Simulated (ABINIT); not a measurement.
# GaSe (R3m): zone-centre phonons, part 2 of 3

Aim: the zone-centre modes of GaSe (R3m).

ABINIT 10.8.3; DFT LDA, scalar-relativistic, plane waves, HGH norm-conserving pseudopotentials.

So far. Step 3 (Relaxing the cell and atoms): The volume changes by -15.3 % in this run and stands -15.3 % from the first cell. Step 4 (Self-consistent run for the response): The cell stands at -0.92 GPa: the relaxation ran with a smoothed and higher cutoff and on another k mesh. The relaxed cell has a = 3.676, c = 23.307 Å (conventional setting).

## (6) Zone-centre response

The derivative of the wavefunctions by k comes first, since the response to a field is built on it; then the field and the displacements that symmetry doesn't supply are solved at q = 0.

It reads the wavefunctions written in step 4.

File dfpt_gamma.abi:

```
ndtset 2

# common to the responses
getwfk_filepath "gso_WFK"
kptopt 2
nqpt 1
qpt 0.0 0.0 0.0
asr 0
chneut 0

# d/dk
rfelfd1 2
rfdir1 1 1 1
iscf1 -3
tolwfr1 1.0d-20

# displacements, field
rfphon2 1
rfatpol2 1 4
rfdir2 1 1 1
rfelfd2 3
getddk2 1
tolvrs2 1.0d-10
prtwf2 0

# basis, mesh and filling
ecut 20.0
ixc 7
ngkpt 6 6 6
nshiftk 1
shiftk 0.5 0.5 0.5
istwfk *1
occopt 1
nband 9
nstep 100
diemac 9.0
prtebands 0
prtgsr 0
useylm 1

# cell and atoms
acell 15.21912066 15.21912066 15.21912066
rprim 
    0.2282406429 0.1317747966 0.9646458479
    -0.2282406429 0.1317747966 0.9646458479
    0.0 -0.2635495932 0.9646458479
ntypat 2
znucl 31 34
natom 4
typat 1 1 2 2
xred 
    0.9493339473 0.9493339473 0.9493339473
    0.0502965256 0.0502965256 0.0502965256
    0.2338402607 0.2338402607 0.2338402607
    0.4325292664 0.4325292664 0.4325292664
pp_dirpath "./pseudo"
pseudos "Ga.hgh, Se.hgh"
```

Launch:

```bash
$ OMP_NUM_THREADS=1 mpirun -n 8 abinit dfpt_gamma.abi > dfpt_gamma.log
```

dfpt_gamma.abo, the main output file:

```text
[banners, grids, parts of the stress and lines that vanish by symmetry left out]
- input  file    -> dfpt_gamma.abi
- output file    -> dfpt_gamma.abo
- root for input  files -> dfpt_gammai
[...]
DATASET    1 : space group R3 m (#160); Bravais hR (rhombohedral)
[...]
nfft =      262144          nkpt =         108
[...]
DATASET    2 : space group R3 m (#160); Bravais hR (rhombohedral)
[...]
nfft =      262144          nkpt =         108
[...]
== DATASET  1 ==================================================================
[...]
cutoff_energies: {ecut:  20.0, pawecutdg:  -1.0, }
[...]
Exchange-correlation functional for the present dataset will be:
  LDA: Perdew-Wang 92 LSD fit to Ceperley-Alder data - ixc=7
[...]
- 34.00000   6.00000     10605                znucl, zion, pspdat
[...]
Perturbation : derivative vs k along direction   1
[...]
-ETOT  1  -21.600654618434     -2.160E+01 2.566E-01 0.000E+00
 ETOT  2  -21.634071083311     -3.342E-02 2.390E-03 0.000E+00
 ETOT  3  -21.634235990510     -1.649E-04 3.172E-05 0.000E+00
 ETOT  4  -21.634237772664     -1.782E-06 5.915E-07 0.000E+00
 ETOT  5  -21.634237800671     -2.801E-08 1.193E-08 0.000E+00
[...]
At SCF step   15   max residual=  9.98E-21 < tolwfr=  1.00E-20 =>converged.
[...]
Perturbation : derivative vs k along direction   2
[...]
-ETOT  1  -21.600206056995     -2.160E+01 2.175E-01 0.000E+00
[...]
At SCF step   15   max residual=  9.98E-21 < tolwfr=  1.00E-20 =>converged.
[...]
Perturbation : derivative vs k along direction   3
[...]
-ETOT  1  -21.602521256773     -2.160E+01 2.849E-01 0.000E+00
[...]
At SCF step   15   max residual=  9.98E-21 < tolwfr=  1.00E-20 =>converged.
[...]
1        1       1.5487275114   -0.0000000000
     1        2       0.0000000000    0.0000000000
     1        3       0.0000000001    0.0000000000
     2        1       0.0000000000    0.0000000000
     2        2       1.5487275111   -0.0000000000
     2        3      -0.0000000007   -0.0000000000
     3        1       0.0000000001    0.0000000000
     3        2      -0.0000000007   -0.0000000000
     3        3      41.4969432604   -0.0000000000
[...]
== DATASET  2 ==================================================================
[...]
cutoff_energies: {ecut:  20.0, pawecutdg:  -1.0, }
[...]
Exchange-correlation functional for the present dataset will be:
  LDA: Perdew-Wang 92 LSD fit to Ceperley-Alder data - ixc=7
[...]
Perturbation : displacement of atom   1   along direction   1
[...]
-ETOT  1   569.70679057229      3.188E+02 1.503E+00 1.785E+07
[...]
At SCF step   13       vres2   =  3.00E-11 < tolvrs=  1.00E-10 =>converged.
[...]
Perturbation : displacement of atom   2   along direction   1
[...]
-ETOT  1   571.29738185865      3.204E+02 1.310E+00 1.789E+07
[...]
At SCF step   13       vres2   =  5.22E-11 < tolvrs=  1.00E-10 =>converged.
[...]
Perturbation : displacement of atom   3   along direction   1
[...]
-ETOT  1   3723.7596152134      2.224E+03 7.172E+00 1.179E+08
[...]
At SCF step   15       vres2   =  2.43E-12 < tolvrs=  1.00E-10 =>converged.
[...]
Perturbation : displacement of atom   4   along direction   1
[...]
-ETOT  1   3729.3332897675      2.230E+03 7.046E+00 1.180E+08
[...]
At SCF step   14       vres2   =  6.65E-11 < tolvrs=  1.00E-10 =>converged.
[...]
Perturbation : homogeneous electric field along direction   1
[...]
-ETOT  1  -407.87990497959     -4.079E+02 1.052E+01 2.232E+05
[...]
ETOT 12  -433.67307576337      6.139E-12 1.733E-14 1.402E-10
 ETOT 13  -433.67307576337      1.080E-12 3.663E-16 4.264E-12
 At SCF step   13       vres2   =  4.26E-12 < tolvrs=  1.00E-10 =>converged.
[...]
Dielectric tensor, in cartesian coordinates,
[...]
1    6   1    6         9.0339102924        -0.0000000000
   1    6   2    6        -0.0000000000        -0.0000000000
   1    6   3    6         0.0000000000        -0.0000000000
   2    6   1    6        -0.0000000000        -0.0000000000
   2    6   2    6         9.0339102902        -0.0000000000
   2    6   3    6         0.0000000000        -0.0000000000
   3    6   1    6         0.0000000000        -0.0000000000
   3    6   2    6        -0.0000000000        -0.0000000000
   3    6   3    6         6.8472781513        -0.0000000000
  Effective charges, in cartesian coordinates,
[...]
1    1   1    6         2.1250645750         0.0000000000
   2    1   1    6        -0.0000000000         0.0000000000
   3    1   1    6        -0.0000000000         0.0000000000
   1    2   1    6         2.1002511459         0.0000000000
   2    2   1    6         0.0000000000         0.0000000000
[...]
Effective charges, in cartesian coordinates,
[...]
2    6   1    4        -0.0000000000         0.0000000000
   3    6   1    4         0.0000000000         0.0000000000
   1    6   2    4         0.0000000000         0.0000000000
   2    6   2    4        -2.3413301299         0.0000000000
   3    6   2    4         0.0000000000         0.0000000000
   1    6   3    4        -0.0000000000         0.0000000000
   2    6   3    4        -0.0000000000         0.0000000000
   3    6   3    4        -0.9312711991         0.0000000000
  Phonon wavevector (reduced coordinates) :  0.00000  0.00000  0.00000
 Phonon energies in Hartree :
[...]
Phonon frequencies in cm-1    :
-  2.694121E-01  2.694131E-01  2.376207E+00  6.045624E+01  6.045624E+01
-  1.340440E+02  2.097559E+02  2.097559E+02  2.137566E+02  2.137566E+02
-  2.419804E+02  3.131607E+02
  Phonon at Gamma, with non-analyticity in the
[...]
Phonon energies in Hartree :
[...]
Phonon frequencies in cm-1    :
-  2.694121E-01  2.376207E+00  5.365040E+00  6.045624E+01  6.046150E+01
-  1.340440E+02  2.097559E+02  2.098525E+02  2.137566E+02  2.419804E+02
-  2.480756E+02  3.131607E+02
  Phonon at Gamma, with non-analyticity in the
[...]
Phonon energies in Hartree :
[...]
Phonon frequencies in cm-1    :
-  2.694131E-01  2.376207E+00  5.365040E+00  6.045624E+01  6.046150E+01
-  1.340440E+02  2.097559E+02  2.098525E+02  2.137566E+02  2.419804E+02
-  2.480756E+02  3.131607E+02
  Phonon at Gamma, with non-analyticity in the
[...]
Phonon energies in Hartree :
[...]
Phonon frequencies in cm-1    :
-  2.694121E-01  2.694131E-01  2.384496E+00  6.045624E+01  6.045624E+01
-  1.340561E+02  2.097559E+02  2.097559E+02  2.137566E+02  2.137566E+02
-  2.490689E+02  3.131607E+02
[...]
fcart2     0.0000000000E+00  0.0000000000E+00  0.0000000000E+00
           strten2     0.0000000000E+00  0.0000000000E+00  0.0000000000E+00
================================================================================
```

The job ended after 2.6 min (8 MPI ranks of Arm Neoverse V2, shared host; 21 min of CPU time).

This step gave:

| Property | Result |
| --- | --- |
| miss of the charge sum rule | 0.4384 e |
| largest acoustic frequency at the zone centre before the sum rule | 2.38 cm⁻¹ |
| highest optical zone-centre mode (no LO-TO term) | 313.2 cm⁻¹ |
| lowest optical zone-centre mode | 60.46 cm⁻¹ |
| mean high-frequency dielectric constant | 8.305 |
| largest Born charge in size (third of the trace) | 1.871 e |

Born charge (rows field, columns displacement), before the sum rule (e), principal values of the symmetric part by kind of site:

```tsv
atom	atoms with these values	low	middle	high	mean
Ga1	1	0.92	2.13	2.13	1.72
Ga2	1	0.89	2.10	2.10	1.70
Se3	1	-2.32	-2.32	-0.87	-1.84
Se4	1	-2.34	-2.34	-0.93	-1.87
```

In full for Ga1:

```
2.13 0.00 0.00
0.00 2.13 0.00
0.00 0.00 0.92
```

High-frequency dielectric tensor:

```
9.03 0.00 0.00
0.00 9.03 0.00
0.00 0.00 6.85
```

The acoustic modes at Γ come out as far as 2.4 cm⁻¹ from zero, where they should vanish, a small numerical error; the Born charges miss their sum rule by 0.44 e, too much: mesh or cutoff is short for the field response.

## (7) Zone-centre analysis

anaddb reads the merged derivatives, imposes the acoustic sum rule and charge neutrality, and adds the LO-TO term along chosen directions.

File anaddb.abi:

```
ddb_filepath "gamma_DDB"
output_file "anaddb.abo"
outdata_prefix "anaddb"
asr 1
chneut 1
enunit 2
eivec 1
nph1l 1
qph1l 0.0 0.0 0.0 1.0
dieflag 1
nph2l 3
qph2l 
    1.0 0.0 0.0 0.0
    0.0 0.0 1.0 0.0
    1.0 1.0 1.0 0.0
```

File mrgddb.in:

```
gamma_DDB
merged
2
dfpt_gammao_DS2_DDB
gso_DDB
```

Launch:

```bash
$ mrgddb < mrgddb.in > mrgddb.log
$ OMP_NUM_THREADS=1 anaddb anaddb.abi > anaddb.log
```

anaddb.abo, the main output file:

```text
[banners, grids, parts of the stress and lines that vanish by symmetry left out]
-outvars_anaddb: echo values of input variables ----------------------

 Flags :
[...]
Dielectric Tensor and Effective Charges
[...]
Effective charge tensors after
[...]
Phonon wavevector (reduced coordinates) :  0.00000  0.00000  0.00000
 Phonon energies in Hartree :
[...]
Phonon energies in meV     :
-  0.000000E+00  0.000000E+00  0.000000E+00  7.495545E+00  7.495545E+00
-  1.661514E+01  2.600643E+01  2.600643E+01  2.650240E+01  2.650240E+01
-  3.000047E+01  3.882667E+01
 Phonon frequencies in cm-1    :
-  0.000000E+00  0.000000E+00  0.000000E+00  6.045565E+01  6.045565E+01
-  1.340102E+02  2.097560E+02  2.097560E+02  2.137563E+02  2.137563E+02
-  2.419701E+02  3.131582E+02
 Phonon frequencies in Thz     :
-  0.000000E+00  0.000000E+00  0.000000E+00  1.812415E+00  1.812415E+00
-  4.017524E+00  6.288326E+00  6.288326E+00  6.408252E+00  6.408252E+00
-  7.254082E+00  9.388246E+00
 Phonon energies in Kelvin  :
-  0.000000E+00  0.000000E+00  0.000000E+00  8.698219E+01  8.698219E+01
-  1.928107E+02  3.017921E+02  3.017921E+02  3.075476E+02  3.075476E+02
-  3.481410E+02  4.505647E+02
[...]
-  1  0.00000000E+00  0.00000000E+00 -1.35823304E-03
-     0.00000000E+00  0.00000000E+00  0.00000000E+00
-  2  0.00000000E+00  0.00000000E+00 -1.35823305E-03
-     0.00000000E+00  0.00000000E+00  0.00000000E+00
-  3  0.00000000E+00  0.00000000E+00 -1.35823304E-03
-     0.00000000E+00  0.00000000E+00  0.00000000E+00
-  4  0.00000000E+00  0.00000000E+00 -1.35823306E-03
-     0.00000000E+00  0.00000000E+00  0.00000000E+00
[...]
-  1  0.00000000E+00  1.35823175E-03  0.00000000E+00
-     0.00000000E+00  0.00000000E+00  0.00000000E+00
-  2  0.00000000E+00  1.35823421E-03  0.00000000E+00
-     0.00000000E+00  0.00000000E+00  0.00000000E+00
-  3  0.00000000E+00  1.35823189E-03  0.00000000E+00
-     0.00000000E+00  0.00000000E+00  0.00000000E+00
-  4  0.00000000E+00  1.35823433E-03  0.00000000E+00
-     0.00000000E+00  0.00000000E+00  0.00000000E+00
[...]
-  1  1.35823175E-03  0.00000000E+00  0.00000000E+00
-     0.00000000E+00  0.00000000E+00  0.00000000E+00
-  2  1.35823421E-03  0.00000000E+00  0.00000000E+00
-     0.00000000E+00  0.00000000E+00  0.00000000E+00
-  3  1.35823189E-03  0.00000000E+00  0.00000000E+00
-     0.00000000E+00  0.00000000E+00  0.00000000E+00
-  4  1.35823433E-03  0.00000000E+00  0.00000000E+00
-     0.00000000E+00  0.00000000E+00  0.00000000E+00
[...]
-  1  1.36321819E-03  0.00000000E+00  0.00000000E+00
-     0.00000000E+00  0.00000000E+00  0.00000000E+00
-  2 -1.35607482E-03  0.00000000E+00  0.00000000E+00
-     0.00000000E+00  0.00000000E+00  0.00000000E+00
[...]
-     1         -0.000000     0.000000     0.000000     0.000000
-     2         -0.000000    -0.000000     0.000000     0.000000
-     3         -0.000000     0.000000    -0.000000     0.000000
-     4          0.032884     0.000002     0.000000     0.032884
-     5          0.000002    -0.032884     0.000000     0.032884
[...]
-     7         -0.720298    -0.000001    -0.000000     0.720298
[...]
-   1     Real    0.0000E+00  0.0000E+00  0.0000E+00  0.0000E+00  0.0000E+00  0.0000E+00  0.0000E+00
[...]
-   2     Real    0.0000E+00  0.0000E+00  0.0000E+00  0.0000E+00  0.0000E+00  0.0000E+00  0.0000E+00
[...]
-   3     Real    0.0000E+00  0.0000E+00  0.0000E+00  0.0000E+00  0.0000E+00  0.0000E+00  0.0000E+00
[...]
-   4     Real    7.9805E-09  0.0000E+00  0.0000E+00  3.7089E-13  0.0000E+00  0.0000E+00  7.9805E-09
[...]
-   5     Real    0.0000E+00  7.9805E-09  0.0000E+00 -3.7089E-13  0.0000E+00  0.0000E+00  7.9805E-09
[...]
-   7     Real    3.8579E-06  0.0000E+00  0.0000E+00  4.5463E-12  0.0000E+00  0.0000E+00  3.8579E-06
[...]
-   8     Real    0.0000E+00  3.8579E-06  0.0000E+00 -4.5463E-12  0.0000E+00  0.0000E+00  3.8579E-06
[...]
-   9     Real    1.4247E-04  0.0000E+00  0.0000E+00  6.2599E-11  0.0000E+00  0.0000E+00  1.4247E-04
[...]
-  10     Real    0.0000E+00  1.4247E-04  0.0000E+00 -6.2599E-11  0.0000E+00  0.0000E+00  1.4247E-04
[...]
Phonon at Gamma, with non-analyticity in the
[...]
Phonon energies in Hartree :
[...]
Phonon energies in meV     :
[...]
-  3.077935E+01  3.882667E+01
 Phonon frequencies in cm-1    :
[...]
-  2.482522E+02  3.131582E+02
 Phonon frequencies in Thz     :
[...]
-  7.442415E+00  9.388246E+00
 Phonon energies in Kelvin  :
[...]
-  3.571796E+02  4.505647E+02
[...]
Phonon at Gamma, with non-analyticity in the
[...]
Phonon energies in Hartree :
[...]
Phonon energies in meV     :
[...]
-  3.087901E+01  3.882667E+01
 Phonon frequencies in cm-1    :
[...]
-  2.490560E+02  3.131582E+02
 Phonon frequencies in Thz     :
[...]
-  7.466512E+00  9.388247E+00
 Phonon energies in Kelvin  :
[...]
-  3.583361E+02  4.505648E+02
[...]
-  4  0.00000000E+00  1.35823433E-03  0.00000000E+00
-     0.00000000E+00  0.00000000E+00  0.00000000E+00
[...]
-  1  1.35823175E-03  0.00000000E+00  0.00000000E+00
-     0.00000000E+00  0.00000000E+00  0.00000000E+00
-  2  1.35823421E-03  0.00000000E+00  0.00000000E+00
-     0.00000000E+00  0.00000000E+00  0.00000000E+00
-  3  1.35823188E-03  0.00000000E+00  0.00000000E+00
-     0.00000000E+00  0.00000000E+00  0.00000000E+00
-  4  1.35823433E-03  0.00000000E+00  0.00000000E+00
-     0.00000000E+00  0.00000000E+00  0.00000000E+00
[...]
-  1  1.36321819E-03  0.00000000E+00  0.00000000E+00
-     0.00000000E+00  0.00000000E+00  0.00000000E+00
[...]
Phonon at Gamma, with non-analyticity in the
[...]
Phonon energies in Hartree :
[...]
Phonon energies in meV     :
-  0.000000E+00  0.000000E+00  0.000000E+00  7.495545E+00  7.496046E+00
-  1.661546E+01  2.600643E+01  2.601788E+01  2.650240E+01  2.903916E+01
-  3.084399E+01  3.882667E+01
 Phonon frequencies in cm-1    :
-  0.000000E+00  0.000000E+00  0.000000E+00  6.045565E+01  6.045969E+01
-  1.340127E+02  2.097560E+02  2.098484E+02  2.137563E+02  2.342166E+02
-  2.487736E+02  3.131582E+02
 Phonon frequencies in Thz     :
-  0.000000E+00  0.000000E+00  0.000000E+00  1.812415E+00  1.812536E+00
-  4.017599E+00  6.288326E+00  6.291096E+00  6.408252E+00  7.021638E+00
-  7.458043E+00  9.388246E+00
 Phonon energies in Kelvin  :
-  0.000000E+00  0.000000E+00  0.000000E+00  8.698219E+01  8.698801E+01
-  1.928144E+02  3.017921E+02  3.019250E+02  3.075476E+02  3.369855E+02
-  3.579296E+02  4.505648E+02
[...]
-  3 -8.82691176E-04 -8.82691397E-04 -6.15351847E-06
-     0.00000000E+00  0.00000000E+00  0.00000000E+00
-  4  9.23667973E-04  9.23668283E-04 -5.78657208E-06
-     0.00000000E+00  0.00000000E+00  0.00000000E+00
[...]
Direction                     Dielectric constant
[...]
0.00000   0.00000   1.00000      7.25550054
   1.00000   1.00000   1.00000     10.55068851
-
```

Wall time 0.52 s (1 thread).

Numbers from this step:

- mean static dielectric constant: 10.55
- highest mode moved by the LO-TO term: 249.1 cm⁻¹

No LO-TO term; unit eigenvectors of the mass-weighted matrix, from anaddb's displacements. The modes at Γ (shares of kinetic energy by element, %):

```tsv
mode	frequency (cm⁻¹)	Ga %	Se %
1	0.0	47	53
2	0.0	47	53
3	0.0	47	53
4	60.5	47	53
5	60.5	47	53
6	134.0	15	85
7	209.8	53	47
8	209.8	53	47
9	213.8	53	47
10	213.8	53	47
11	242.0	53	47
12	313.2	85	15
```

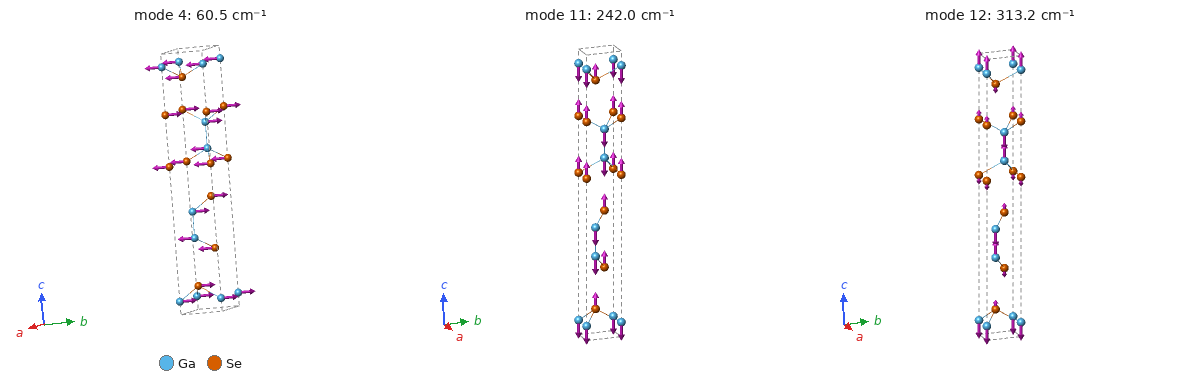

Displacement patterns of modes 4, 11 and 12 at Γ; arrows are exaggerated. Bonds to atoms that aren't drawn are left out. Some periodic images of atoms are drawn too.

Static dielectric tensor (ions relaxed, fixed cell):

```
12.20  0.00  0.00
 0.00 12.20  0.00
 0.00  0.00  7.26
```

Before neutrality was imposed the Born charges missed it by 0.44 e, so ε₀, the LO modes and the intensities above are not converged in mesh or cutoff.

[end of part 2 of 3]

[Host names and launcher messages were left out of these logs when they were recorded.]

[Logs are printed without paths, hosts, clocks, repeated set-up lines and the standing remarks that a program may print on its own settings, such as how far it seeks lower states.]

[Hosts, paths, dates, database ids (printed as entryN), source tags and the programs' standing remarks are cut or masked in the printed files.]
